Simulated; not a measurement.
# Ga_Al in AlN (P6_3mc), charge −1

One charge state (−1) of a substitutional impurity in AlN (P6_3mc), run in a cell of 72 host atoms with 1 Al taken out and 1 Ga put in.

Calculated with an electronic-structure code; plane-wave PAW DFT, r2SCAN and HSE06; relaxation and single points of a defect supercell at fixed charge in a uniform background.

### 1. Starting point

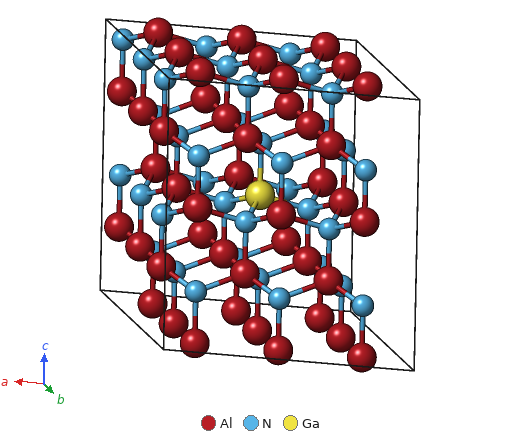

Start, viewed from a free direction; aluminium red, nitrogen blue, gallium yellow. Some periodic images of atoms are drawn too.

The cell holds 72 atoms: 35 Al, 36 N and 1 Ga. Its edges and angles: a = 9.320 Å, b = 9.320 Å, c = 9.956 Å, α = 90.0°, β = 90.0°, γ = 120.0°. It derives from AlN (space group P6_3mc). Nearest the centre at fractional (0.444, 0.556, 0.500): Ga34 at 0.00 Å, N11 at 1.89 Å, N43 at 1.89 Å, N35 at 1.89 Å, N40 at 1.90 Å, Al9 at 3.07 Å, Al13 at 3.07 Å, Al41 at 3.07 Å. The cell carries charge −1.

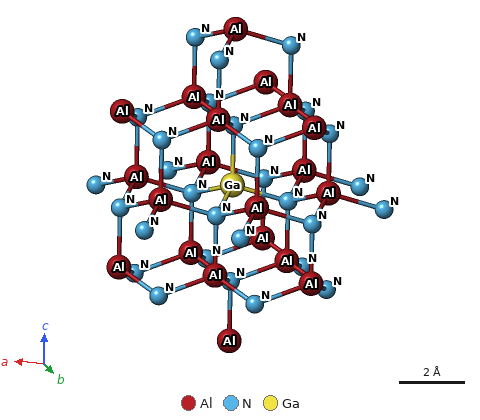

The atoms within 5 Å of the centre.

Structure file:

```xyz
72
Lattice="9.3196 0.0000 0.0000 -4.6598 8.0710 0.0000 0.0000 0.0000 9.9565" Properties=species:S:1:pos:R:3 pbc="T T T"
Al    1.5533    0.8968    2.4852
Al    0.0000    1.7936    4.9743
N     1.5533    0.8968    4.3848
N     0.0000    1.7936    1.8957
Al    1.5533    0.8968    7.4634
Al    0.0000    1.7936    9.9525
N     1.5533    0.8968    9.3631
N     0.0000    1.7936    6.8739
Al    0.0000    3.5871    2.4852
Al   -1.5533    4.4839    4.9743
N     0.0000    3.5871    4.3848
N    -1.5533    4.4839    1.8957
Al    0.0000    3.5871    7.4634
Al   -1.5533    4.4839    9.9525
N     0.0000    3.5871    9.3631
N    -1.5533    4.4839    6.8739
Al   -1.5533    6.2774    2.4852
Al   -3.1065    7.1742    4.9743
N    -1.5533    6.2774    4.3848
N    -3.1065    7.1742    1.8957
Al   -1.5533    6.2774    7.4634
Al   -3.1065    7.1742    9.9525
N    -1.5533    6.2774    9.3631
N    -3.1065    7.1742    6.8739
Al    4.6598    0.8968    2.4852
Al    3.1065    1.7936    4.9743
N     4.6598    0.8968    4.3848
N     3.1065    1.7936    1.8957
Al    4.6598    0.8968    7.4634
Al    3.1065    1.7936    9.9525
N     4.6598    0.8968    9.3631
N     3.1065    1.7936    6.8739
Al    3.1065    3.5871    2.4852
Ga    1.5533    4.4839    4.9743
N     3.1065    3.5871    4.3848
N     1.5533    4.4839    1.8957
Al    3.1065    3.5871    7.4634
Al    1.5533    4.4839    9.9525
N     3.1065    3.5871    9.3631
N     1.5533    4.4839    6.8739
Al    1.5533    6.2774    2.4852
Al    0.0000    7.1742    4.9743
N     1.5533    6.2774    4.3848
N     0.0000    7.1742    1.8957
Al    1.5533    6.2774    7.4634
Al    0.0000    7.1742    9.9525
N     1.5533    6.2774    9.3631
N     0.0000    7.1742    6.8739
Al    7.7663    0.8968    2.4852
Al    6.2130    1.7936    4.9743
N     7.7663    0.8968    4.3848
N     6.2130    1.7936    1.8957
Al    7.7663    0.8968    7.4634
Al    6.2130    1.7936    9.9525
N     7.7663    0.8968    9.3631
N     6.2130    1.7936    6.8739
Al    6.2130    3.5871    2.4852
Al    4.6598    4.4839    4.9743
N     6.2130    3.5871    4.3848
N     4.6598    4.4839    1.8957
Al    6.2130    3.5871    7.4634
Al    4.6598    4.4839    9.9525
N     6.2130    3.5871    9.3631
N     4.6598    4.4839    6.8739
Al    4.6598    6.2774    2.4852
Al    3.1065    7.1742    4.9743
N     4.6598    6.2774    4.3848
N     3.1065    7.1742    1.8957
Al    4.6598    6.2774    7.4634
Al    3.1065    7.1742    9.9525
N     4.6598    6.2774    9.3631
N     3.1065    7.1742    6.8739
```

Known beforehand: the electronic dielectric constant, (4.49, 4.49, 4.72), and the static one, (8.15, 8.15, 9.65), computed on the host (DFPT, PBEsol, on the r2SCAN cell), and a cell off the functional's own equilibrium shifts the ionic part.

The cell's shortest repeat is 9.3 Å.

The total moment is held at 1 μB.

### 2. Relaxation, r2SCAN

Each atom starts 0.05 Å or so off its site in a random direction: a symmetric start keeps its symmetry, and would miss off-centre moves and Jahn–Teller distortions. Forces are taken at one point at (¼, ¼, ¼). The cell holds 1 electron more than the neutral one, with a uniform background that keeps it neutral on the whole. The electron count is odd, so at least one spin is unpaired; this run locks the moment at 1 μB.

Contents of qm1_M1.relax/input.yaml:

```yaml
crystal:
  lattice:
    - [3.10652185, 3.0e-08, 0.0]
    - [-1.55326095, 2.69032682, 0.0]
    - [0.0, 0.0, 4.97823886]
  atoms:
    - { symbol: Al, position: [0.666667, 0.333333, 0.499203] }
    - { symbol: Al, position: [0.333333, 0.666667, 0.999203] }
    - { symbol: "N", position: [0.666667, 0.333333, 0.880797] }
    - { symbol: "N", position: [0.333333, 0.666667, 0.380797] }
  supercell: [3, 3, 2]
  defects: [{ substitution: { at: 33, symbol: Ga } }]
total_charge: -1
basis:
  ecutwfc: 500
  xc_grid: 2
hamiltonian:
  xc: r2scan
  pseudopotentials: { kind: paw, paw: { folder: soft_1 } }
kpoints:
  mp_grid: { grid: [1, 1, 1], shift: [0.25, 0.25, 0.25] }
magnetization:
  spin_polarized: true
  initial_magnetization: 1
  spin_locking: { lock_magnetization: hard }
scf:
  occupations: { method: fixed }
  max_iter: 60
output:
  forces: true
  charged_corrections:
    epsilon: [4.49, 4.49, 4.72]
    static_epsilon: [8.15, 8.15, 9.65]
    defect_position: [0.444444, 0.555556, 0.499602]
relax:
  f_tol: 0.02
  max_steps: 60
  random_displacement: { amplitude: 0.05, seed: 365 }
checkpoint:
  write: "../qm1_M1.relax.run"
  compress: false
  write_wavefunctions: true
  write_every: 100000
```

Launch:

```bash
$ dft run input.yaml --threads 8 --pin off --max-ram 18841MiB --backend cpu --events-out ev --progress --plain --runs-dir out
```

Numbers of over 12 decimals in the logs are rounded to 6 here.

What it wrote:

```text
[... repeated set-up lines and file paths are left out, and long positions are rounded to six places ...]
Warning: This run holds its total moment fixed (magnetization.spin_locking.lock_magnetization: hard) and mixes its density by anderson or broyden (scf.mixing.algorithm, typed or taken by auto). [...]
Engine: dft, aarch64-unknown-linux-gnu
Pseudopotentials: kind: paw
Pseudopotential: Al, paw, valence charge 3, recommended cutoff 500 eV (meta_gga), soft_1/Al.paw
Pseudopotential: N, paw, valence charge 5, recommended cutoff 500 eV (meta_gga), soft_1/N.paw
Pseudopotential: Ga, paw, valence charge 13, recommended cutoff 500 eV (meta_gga), soft_1/Ga.paw
Functional definition: r2SCAN
  parameter k0 = 0.174
  parameter k1 = 0.065
  parameter a1 = 4.9479
  exchange = r2scan_x(k0 = k0, k1 = k1, a1 = a1)
  correlation = r2scan_c
Crystal: 72 atoms, lattice volume = 748.907 Å³
Basis set: ecut = 500 eV, 18913 PW (Γ), exchange–correlation on 144×144×150 points (8 copies of the dense FFT grid, shifted against one another)
Bands: 222, of which v1, the nominal top of the filled ones, is band 150 counted from 1 (149 counted from 0)
Symmetry: 1 space group operations
k-points: 1
Non-local potential: Al, projectors of the file, l = 0: 2, l = 1: 2, l = 2: 1
Non-local potential: N, projectors of the file, l = 0: 2, l = 1: 2, l = 2: 1
Non-local potential: Ga, projectors of the file, l = 0: 2, l = 1: 2, l = 2: 3, l = 3: 1
PAW form: soft (Blöchl's): semilocal exchange-correlation on the pseudo side does not see the compensation charge
PAW frozen core: Al, regenerated for the run's functional (the file was generated under x = pbe(κ = 0.804, μ = 0.219515), c = pbe(β = 0.066725))
PAW frozen core: N, regenerated for the run's functional (the file was generated under x = pbe(κ = 0.804, μ = 0.219515), c = pbe(β = 0.066725))
PAW frozen core: Ga, regenerated for the run's functional (the file was generated under x = pbe(κ = 0.804, μ = 0.219515), c = pbe(β = 0.066725))
PAW one-centre angular grid: Al, 302 points (default); XC on 160 Gauss nodes
PAW one-centre angular grid: N, 302 points (default); XC on 160 Gauss nodes
PAW one-centre angular grid: Ga, 590 points (default); XC on 160 Gauss nodes
Initial density: superposition of atomic densities (chi_scale 0.1, normalization cell, long waves kept (reshape's long-wave potential 0.23 eV rms))
Starting moments: Σ|m| = 1 μB on 72 of 72 sites
Initial wavefunctions: pseudopotential atomic-orbital guess
Functional: x = r2scan, c = r2scan; τ floored in thin density (d = 2e-4 eV/Å³)
SCF iter   1: F=—  HF=-36693.576610 eV  |F-HF|=—  |Δ(HF+E_count)|=         —  Δρ=6.60e-2 (↑6.58e-2 ↓6.60e-2)  dr2=1.58e2  dr2_τ=4.72e0  dr2_m=6.04e-3  M=1.000 μB ∫|m|=1.006 μB  β_m=1.20  ethr=3.10e-3  ⟨swp⟩=5.0  Hψ=1516  notcnv=0  defer=136
preconditioner: auto → Resta (q_TF=auto, 2.341 Å⁻¹)  ε∞=3.3  [insulator: Δε(μ)=0.685 eV  Ē_g=15.544 eV  n_scr=162 (ndim 8)  ℏωp=23.5 eV  f_vac=0.000  ε∞_Penn≈3.3]
spin=Collinear: Resta preconditioning applied to the charge; magnetization (m = ρ↑ − ρ↓) channel mixes plain (no charge-response kernel on spin).
SCF iter   2: F=—  HF=-36662.592048 eV  |F-HF|=—  |Δ(HF+E_count)|=    3.10e1  Δρ=3.46e-2 (↑3.46e-2 ↓3.45e-2)  dr2=4.31e1  dr2_τ=3.52e-1  dr2_m=8.30e-4  M=1.000 μB ∫|m|=1.062 μB  β_m=1.20  ethr=3.10e-3  ⟨swp⟩=3.0  Hψ=783  notcnv=0  defer=138  κ⁻¹=1.0e0(r=1)
SCF iter   3: F=—  HF=-36658.602897 eV  |F-HF|=—  |Δ(HF+E_count)|=    3.99e0  Δρ=1.77e-2 (↑1.77e-2 ↓1.74e-2)  dr2=5.60e0  dr2_τ=5.90e-2  dr2_m=3.37e-3  M=1.000 μB ∫|m|=1.073 μB  β_m=1.20  ethr=3.10e-3  ⟨swp⟩=2.5  Hψ=640  notcnv=0  defer=136  κ⁻¹=6.1e-2(r=2)
SCF iter   4: F=—  HF=-36659.195907 eV  |F-HF|=—  |Δ(HF+E_count)|=   5.93e-1  Δρ=1.18e-2 (↑1.18e-2 ↓1.16e-2)  dr2=2.08e0  dr2_τ=2.97e-2  dr2_m=1.61e-3  M=1.000 μB ∫|m|=1.093 μB  β_m=1.20  ethr=1.87e-3  ⟨swp⟩=2.0  Hψ=468  notcnv=0  defer=138  κ⁻¹=6.3e-3(r=3)
SCF iter   5: F=—  HF=-36659.328810 eV  |F-HF|=—  |Δ(HF+E_count)|=   1.33e-1  Δρ=1.82e-3 (↑1.60e-3 ↓1.82e-3)  dr2=1.12e-1  dr2_τ=8.48e-4  dr2_m=2.50e-3  M=1.000 μB ∫|m|=1.194 μB  β_m=1.20  ethr=6.95e-4  ⟨swp⟩=3.5  Hψ=579  notcnv=0  defer=140  κ⁻¹=3.1e-4(r=4)
SCF iter   6: F=—  HF=-36659.349960 eV  |F-HF|=—  |Δ(HF+E_count)|=   2.11e-2  Δρ=1.05e-3 (↑9.91e-4 ↓1.05e-3)  dr2=2.34e-2  dr2_τ=2.47e-4  dr2_m=6.72e-4  M=1.000 μB ∫|m|=1.097 μB  β_m=1.20  ethr=3.74e-5  ⟨swp⟩=3.5  Hψ=579  notcnv=0  defer=141  κ⁻¹=2.1e-4(r=5)
SCF iter   7: F=—  HF=-36659.354911 eV  |F-HF|=—  |Δ(HF+E_count)|=   4.95e-3  Δρ=6.05e-4 (↑6.05e-4 ↓5.84e-4)  dr2=1.09e-2  dr2_τ=8.09e-5  dr2_m=2.75e-4  M=1.000 μB ∫|m|=1.099 μB  β_m=1.20  ethr=7.82e-6  ⟨swp⟩=3.0  Hψ=537  notcnv=0  defer=141  κ⁻¹=6.8e-5(r=6)
SCF iter   8: F=—  HF=-36659.355692 eV  |F-HF|=—  |Δ(HF+E_count)|=   7.81e-4  Δρ=4.68e-4 (↑4.68e-4 ↓4.56e-4)  dr2=5.21e-3  dr2_τ=4.82e-5  dr2_m=4.69e-5  M=1.000 μB ∫|m|=1.107 μB  β_m=1.20  ethr=3.64e-6  ⟨swp⟩=2.5  Hψ=678  notcnv=0  defer=141  κ⁻¹=1.6e-5(r=7)
SCF iter   9: F=—  HF=-36659.355327 eV  |F-HF|=—  |Δ(HF+E_count)|=   3.65e-4  Δρ=2.73e-4 (↑2.73e-4 ↓2.71e-4)  dr2=1.22e-3  dr2_τ=1.69e-5  dr2_m=1.06e-5  M=1.000 μB ∫|m|=1.105 μB  β_m=1.20  ethr=1.74e-6  ⟨swp⟩=3.0  Hψ=536  notcnv=0  defer=141  κ⁻¹=4.2e-6(r=8)
SCF iter  10: F=—  HF=-36659.355579 eV  |F-HF|=—  |Δ(HF+E_count)|=   2.52e-4  Δρ=1.18e-4 (↑1.18e-4 ↓1.08e-4)  dr2=2.87e-4  dr2_τ=2.84e-6  dr2_m=1.39e-5  M=1.000 μB ∫|m|=1.102 μB  β_m=1.20  ethr=4.08e-7  ⟨swp⟩=2.5  Hψ=531  notcnv=0  defer=141  κ⁻¹=4.5e-6(r=8)
SCF iter  11: F=—  HF=-36659.355695 eV  |F-HF|=—  |Δ(HF+E_count)|=   1.15e-4  Δρ=5.13e-5 (↑5.13e-5 ↓3.46e-5)  dr2=9.33e-5  dr2_τ=3.89e-7  dr2_m=3.51e-6  M=1.000 μB ∫|m|=1.105 μB  β_m=1.20  ethr=9.59e-8  ⟨swp⟩=2.5  Hψ=557  notcnv=0  defer=141  κ⁻¹=1.0e-5(r=8)
SCF iter  12: F=—  HF=-36659.355701 eV  |F-HF|=—  |Δ(HF+E_count)|=   6.55e-6  Δρ=3.48e-5 (↑3.48e-5 ↓2.35e-5)  dr2=3.91e-5  dr2_τ=1.81e-7  dr2_m=1.25e-6  M=1.000 μB ∫|m|=1.105 μB  β_m=1.20  ethr=3.12e-8  ⟨swp⟩=2.0  Hψ=487  notcnv=0  defer=141  κ⁻¹=2.9e-6(r=8)
SCF iter  13: F=—  HF=-36659.355705 eV  |F-HF|=—  |Δ(HF+E_count)|=   3.38e-6  Δρ=1.57e-5 (↑1.57e-5 ↓1.44e-5)  dr2=6.00e-6  dr2_τ=5.07e-8  dr2_m=2.31e-7  M=1.000 μB ∫|m|=1.105 μB  β_m=1.20  ethr=3.34e-9  ⟨swp⟩=2.0  Hψ=1290  notcnv=0  κ⁻¹=2.3e-5(r=8)
SCF iter  14: F=—  HF=-36659.355705 eV  |F-HF|=—  |Δ(HF+E_count)|=   6.53e-7  Δρ=9.03e-6 (↑9.03e-6 ↓8.57e-6)  dr2=1.56e-6  dr2_τ=1.82e-8  dr2_m=4.86e-8  M=1.000 μB ∫|m|=1.105 μB  β_m=1.20  ethr=2.01e-9  ⟨swp⟩=3.5  Hψ=1001  notcnv=0  κ⁻¹=3.3e-5(r=8)
[...]
SCF iter   2: F=—  HF=-36661.816933 eV  |F-HF|=—  |Δ(HF+E_count)|=   5.55e-5  Δρ=9.34e-5 (↑9.34e-5 ↓9.32e-5)  dr2=3.27e-4  dr2_τ=7.44e-7  dr2_m=4.77e-8  M=1.000 μB ∫|m|=1.094 μB  β_m=1.20  ethr=2.20e-7  ⟨swp⟩=1.5  Hψ=461  notcnv=0  defer=140  κ⁻¹=1.0e0(r=1)
SCF iter   3: F=—  HF=-36661.816848 eV  |F-HF|=—  |Δ(HF+E_count)|=   8.47e-5  Δρ=4.02e-5 (↑4.00e-5 ↓4.02e-5)  dr2=5.56e-5  dr2_τ=2.33e-7  dr2_m=3.29e-8  M=1.000 μB ∫|m|=1.094 μB  β_m=1.20  ethr=1.09e-7  ⟨swp⟩=3.0  Hψ=590  notcnv=0  defer=133  κ⁻¹=2.1e-1(r=2)
SCF iter   4: F=—  HF=-36661.816344 eV  |F-HF|=—  |Δ(HF+E_count)|=   5.05e-4  Δρ=1.57e-5 (↑1.56e-5 ↓1.57e-5)  dr2=5.74e-6  dr2_τ=5.28e-8  dr2_m=8.73e-9  M=1.000 μB ∫|m|=1.094 μB  β_m=1.20  ethr=1.86e-8  ⟨swp⟩=2.0  Hψ=528  notcnv=0  defer=133  κ⁻¹=4.6e-3(r=3)
SCF iter   5: F=—  HF=-36661.816344 eV  |F-HF|=—  |Δ(HF+E_count)|=   4.61e-7  Δρ=7.38e-6 (↑7.34e-6 ↓7.38e-6)  dr2=1.16e-6  dr2_τ=9.04e-9  dr2_m=4.30e-9  M=1.000 μB ∫|m|=1.094 μB  β_m=1.20  ethr=1.92e-9  ⟨swp⟩=3.0  Hψ=656  notcnv=0  defer=133  κ⁻¹=3.8e-4(r=4)
SCF iter   6: F=—  HF=-36661.816344 eV  |F-HF|=—  |Δ(HF+E_count)|=   1.89e-7  Δρ=2.62e-6 (↑2.55e-6 ↓2.62e-6)  dr2=1.46e-7  dr2_τ=1.32e-9  dr2_m=4.74e-9  M=1.000 μB ∫|m|=1.094 μB  β_m=1.20  ethr=3.89e-10  ⟨swp⟩=2.5  Hψ=605  notcnv=0  defer=133  κ⁻¹=1.7e-4(r=5)
SCF iter   7: F=-36661.816344 eV  HF=-36661.816344 eV  |F-HF|=7.04e-9  |Δ(HF+E_count)|=   5.30e-8  Δρ=9.29e-7 (↑9.10e-7 ↓9.29e-7)  dr2=1.53e-8  dr2_τ=1.90e-10  dr2_m=2.77e-10  M=1.000 μB ∫|m|=1.094 μB  ethr=3.34e-11  ⟨swp⟩=3.5  Hψ=969  notcnv=0
SCF 6 converged in 7 iterations: F = -36661.816344 eV  dr2 = 1.53e-8
relax step   6: F+E_penalty+E_count = -36661.81634427 eV  Δ(F+E_penalty+E_count) = -1.435e-3 eV  max|allowed force component| = 8.420e-3 eV/Å  Δτ_max = 0.0037 Å  (7 SCF iters, accepted)
NSCF: frozen V_eff on 1 k-points
the band table was solved once a step of the walk had ended and its energy, with any forces and stress, was formed, with the checks that follow a solve (2409 applications of the Hamiltonian). They found nothing against the state; [...]
iter 1 solved again at ethr=5.11e-12 eV; its pass at ethr=3.10e-3 eV (dr2=1.53e-8 eV) is discarded
SCF iter   1: F=—  HF=-36661.816344 eV  |F-HF|=—  |Δ(HF+E_count)|=         —  Δρ=9.29e-7 (↑9.10e-7 ↓9.29e-7)  dr2=1.52e-8  dr2_τ=1.90e-10  dr2_m=2.76e-10  M=1.000 μB ∫|m|=1.094 μB  β_m=1.20  ethr=5.11e-12  ⟨swp⟩=1.0  Hψ=1238  notcnv=0
SCF iter   2: F=-36661.816344 eV  HF=-36661.816344 eV  |F-HF|=4.77e-9  |Δ(HF+E_count)|=   4.23e-9  Δρ=6.70e-7 (↑6.62e-7 ↓6.70e-7)  dr2=8.44e-9  dr2_τ=8.44e-11  dr2_m=1.67e-11  M=1.000 μB ∫|m|=1.094 μB  ethr=5.09e-12  ⟨swp⟩=2.5  Hψ=752  notcnv=0
SCF 7 converged in 2 iterations: F = -36661.816344 eV  dr2 = 8.44e-9
NSCF: frozen V_eff on 1 k-points
the band table was solved once a step of the walk had ended and its energy, with any forces and stress, was formed, with the checks that follow a solve (1578 applications of the Hamiltonian). They found nothing against the state; [...]
SCF converged after 2 iterations
Stability not checked: this state was not tested for a lower state beside it, because the mixer in use, unlike msr1, does not test its closes by its own steps (another_mixer; see scf.mixing.algorithm and scf.lower_state_search)
Magnetization: 1.0000 μB (150.0000 up, 149.0000 down)
Absolute magnetization: 1.0981 μB (∫|ρ↑−ρ↓|, with the PAW one-centre terms)
Spin contamination: 0.0032 ħ² per cell (⟨S²⟩ above its minimum at these occupations)
Per-site moments (μB) at R_I (Å): [(7.596700630677165e-5, 0.777091), (6.131803964955896e-5, 0.778674), (-0.000450439, 0.778674), [... 69 left out ...]
Free energy (F): -36661.816344 eV
Harris-Foulkes:  -36661.816344 eV  (|F-HF|=4.77e-9)
Internal energy: -36661.816344 eV  (E = F + TS)
E sigma→0 (E₀):  -36661.816344 eV
Fermi energy:    11.657119 (↑ 11.657119, ↓ 6.792498) eV
--- Per-component energies (eV) ---
  E_band       = 380.377613
  E_kinetic    = 5783.800307
  E_local      = -9667.872835  (includes V_loc(G=0)·N_el)
  E_nonlocal   = 1476.893662
  E_hartree    = 4079.137856
  E_xc         = -3498.793767
  E_vxc        = -4283.957207  (∫ρ·V_xc dr)
  E_paw        = -23317.612876  (= ΣΔE_a)
  E_vpaw       = -1315.473129  (= ΣTr[D̂ρ^β])
  E_aug_tail   = 0.000413  (compensation charges beyond the density's cutoff)
  E_vtau       = 228.710914  (kinetic-family band-sum trace: ∫τ·v_τ [+ j·A + Jᵃ·Aᵃ] dr)
  E_ewald      = -11513.547923
  E_core_change = -3.821182  (= ΣΔE_core)
  E_smearing   = -0.000000  (= −TS)
  E_closure    = 0.000000  (closes the sum)
  E_deformation_potential = -17.312076  (in the stress; not in F)
  Σ components = -36661.816344   (vs F -36661.816344, Δ=0.00e0)
--- Forces (eV/Å), atoms counted from 1 ---
  atom   1  Al     0.00156335     0.00083349    -0.00171385
  atom   2  Al     0.00087136    -0.00257361     0.00428020
  [... 6 atoms left out ...]
  atom   9  Al    -0.00217820     0.00091433     0.00102811
  [... 1 atom left out ...]
  atom  11  N      0.00248281     0.00295412    -0.00627003
  [... 1 atom left out ...]
  atom  13  Al    -0.00435155     0.00297873    -0.00314135
  [... 20 atoms left out ...]
  atom  34  Ga    -0.00562427    -0.00100600     0.00774269
  atom  35  N      0.00315722    -0.00562551    -0.00105922
  [... 1 atom left out ...]
  atom  37  Al     0.00375954     0.00303935    -0.00287587
  [... 2 atoms left out ...]
  atom  40  N      0.00050328    -0.00181139     0.00066982
  atom  41  Al    -0.00249824     0.00162332     0.00182135
  [... 1 atom left out ...]
  atom  43  N      0.00033502     0.00356303    -0.00236519
  [... 1 atom left out ...]
  atom  45  Al     0.00000646     0.00089836     0.00094246
  [... 27 atoms left out ...]
  max |Σ_I F_I| component: 2.32e-2 eV/Å
--- Charged-cell corrections in eV (Makov–Payne, q = -1.000 e, ε = [8.150, 8.150, 9.650]) ---
  F (periodic)     = -36661.816344  (uncorrected; the corrections below are reported, never added to it)
  E_corr1          = +0.262777  (monopole, q²α_M/2ε̄L, of the cell on which ε is isotropic)
  F Makov-Payne    = -36661.553567  (F + E_corr1; no measured alignment; for a localised charge, not one spread in a band: unchecked)
  no potential alignment in this run, which stands beside a crystal: run the host's input off dft write-host-input, and read the two finished runs by dft place-levels (neither reads a slab, a wire or a sheet, whose cell leaves a vacuum)
--- Band table (eV) ---
  k-point 0 ↑: bands = ["-8.7318", "-8.4316", "-8.3840", "-8.2802", [... 214 left out ...] "17.8906", "17.9047", "17.9413", "18.3521"]
  k-point 0 ↓: bands = ["-8.7210", "-8.4240", "-8.3706", "-8.2654", [... 214 left out ...] "17.9149", "17.9311", "17.9748", "18.3688"]
--- Relaxed structure (6 steps of the walk, 6 accepted, 0 SCFs on fresh bases) ---
  F+E_penalty+E_count = -36661.81634427 eV   max|allowed force component| = 8.420e-3 eV/Å
  atoms:
    - { symbol: Al, position: [0.221229, 0.111319, 0.248577] }
    - { symbol: Al, position: [0.110730, 0.220422, 0.503249] }
    [... 6 atoms left out ...]
    - { symbol: Al, position: [0.220778, 0.443809, 0.250468] }
    [... 1 atom left out ...]
    - { symbol: N, position: [0.215861, 0.441414, 0.440532] }
    [... 1 atom left out ...]
    - { symbol: Al, position: [0.220272, 0.443483, 0.750881] }
    [... 20 atoms left out ...]
    - { symbol: Ga, position: [0.444335, 0.555724, 0.500815] }
    - { symbol: N, position: [0.558527, 0.443898, 0.435636] }
    [... 1 atom left out ...]
    - { symbol: Al, position: [0.555952, 0.444764, 0.749776] }
    [... 2 atoms left out ...]
    - { symbol: N, position: [0.444356, 0.555456, 0.696355] }
    - { symbol: Al, position: [0.555719, 0.777823, 0.247143] }
    [... 1 atom left out ...]
    - { symbol: N, position: [0.558698, 0.782220, 0.435812] }
    [... 1 atom left out ...]
    - { symbol: Al, position: [0.556085, 0.778120, 0.749793] }
    [... 27 atoms left out ...]
```

The job ended after 1.8 min (8 threads of Arm Neoverse V2, shared host; peak memory 2.8 GiB; 13 min of CPU time).

[end of part 1 of 2]

[Logs are printed without paths, hosts, clocks, repeated set-up lines and the standing remarks that a program may print on its own settings, such as how far it seeks lower states.]

[Hosts, paths, dates, database ids (printed as entryN), source tags and the programs' standing remarks are cut or masked in the printed files.]

[A defect's name tells the site on which it was built; relaxed atoms can leave that site.]

[For some hosts the program warned that the k-mesh of the response run may be too coarse for force constants and the static dielectric constant; such warnings are not shown here.]
